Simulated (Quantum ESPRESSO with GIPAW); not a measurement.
# AlAs: how strain moves the 75As line

GIPAW runs (PBEsol, plane-wave PAW from pslibrary 1.0.0 recipes, cutoffs 55 and 330 Ry, one 11×11×11 mesh for all shielding runs; Quantum ESPRESSO with GIPAW, a patched development version; no spin-orbit coupling, no macroscopic shape term) on AlAs, space group F-43m before straining. The cell below is strained along the z axis of the cell given, with the other two held, and the atoms were let relax in pw.x at each strain but kept their fractional coordinates.

```
As Al
1.0
     0.00000    2.83040    2.83040
     2.83040    0.00000    2.83040
     2.83040    2.83040    0.00000
As Al
1 1
Direct
  0.25000 0.25000 0.25000
  0.00000 0.00000 0.00000
```

The cell is an entry of the Crystallography Open Database.

The bonds are those of As (atom 1; AsAl4). One row is withheld.

```csv
strain (%),mean bond (Å),σ_iso As (ppm),σ_iso Al (ppm),span As (ppm)
-1.5,2.4390,1525.67,393.41,35.4
-1.125,2.4420,?,?,?
-0.75,2.4451,1513.53,392.74,17.6
0,2.4512,1500.65,392.05,0.0
+0.375,2.4543,1493.90,391.69,8.7
+0.75,2.4573,1486.97,391.33,17.4
+1.5,2.4635,1472.45,390.60,34.6
```

**Task.** Fit σ_iso of As against strain, judge whether a straight line is enough, and predict the withheld row at -1.125 %.

1. With n = 6: Σx = 0.375, Σy = 8993.17, Σx² = 5.7656, Σxy = 460.463.

2. Slope b = (nΣxy − ΣxΣy)/(nΣx² − (Σx)²) = -17.70 ppm per %, intercept a = (Σy − bΣx)/n = 1499.97 ppm.

3. Residuals (run less line), in the order of the table: -0.84, +0.29, +0.68, +0.57, +0.27, -0.97 ppm. They bend in one sense; the largest is 1.8 % of the range of σ, so a line serves for most purposes and a parabola takes up the rest: σ = 1500.65 − 17.733 x − 0.706 x², with residuals of 0.02 ppm or less.

4. At -1.125 % (inside the fitted range) the line gives 1519.88 ppm and the parabola 1519.70 ppm.

5. The run gives:

| strain (%) | mean bond (Å) | σ_iso As (ppm) | σ_iso Al (ppm) | span As (ppm) |
| --- | --- | --- | --- | --- |
| -1.125 | 2.4420 | 1519.69 | 393.08 | 26.5 |

Prediction less run: the line misses by +0.19 ppm, the parabola by +0.01 ppm. By the parabola, a strain of +1 % changes σ of As by -18.44 ppm and one of −1 % by +17.03 ppm; the mean slope is -17.70 ppm per %, or 22 ppm for 0.01 Å of mean bond length. The shift moves the opposite way, scaled by the slope of a reference line. Over the table σ of Al goes from 393.41 to 390.60 ppm. Zero strain is the database's lattice, not this functional's rest cell, and neither cutoff nor mesh was tested for the slopes. The omitted shape term, common to all sites, changes with strain too. This build of gipaw.x prints that it is not audited and that its numbers are no references by themselves. 75As is quadrupolar, so a real line also moves with the field gradient, which is not computed here.

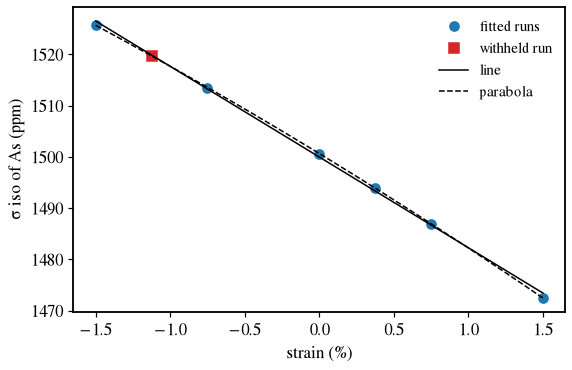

σ_iso of As against strain.

Measured cost of this study's runs, whether or not they are used above (PBEsol, AlAs, 2 atoms, k-mesh 11×11×11, cutoff 55 Ry), all on 4 MPI ranks of Intel Xeon Platinum 8375C at 2.90GHz (Ice Lake), shared host:

| program | run | runs | wall time |
| --- | --- | --- | --- |
| Quantum ESPRESSO's pw.x | SCF | 7 | 9.1 to 15 s each |
| Quantum ESPRESSO's gipaw.x | NMR shieldings | 7 | 87 s to 3.5 min each |

Each time is that of one step. Some steps read the files of earlier runs, which need not all be listed here.

[Banner, clock, file and message-heading lines were taken out of the pw.x and gipaw.x logs.]

[Logs are printed without paths, hosts, clocks, repeated set-up lines and the standing remarks that a program may print on its own settings, such as how far it seeks lower states.]

[Hosts, paths, dates, database ids (printed as entryN), source tags and the programs' standing remarks are cut or masked in the printed files.]

[This study's Quantum ESPRESSO runs used a patched development version (8.0dev).]
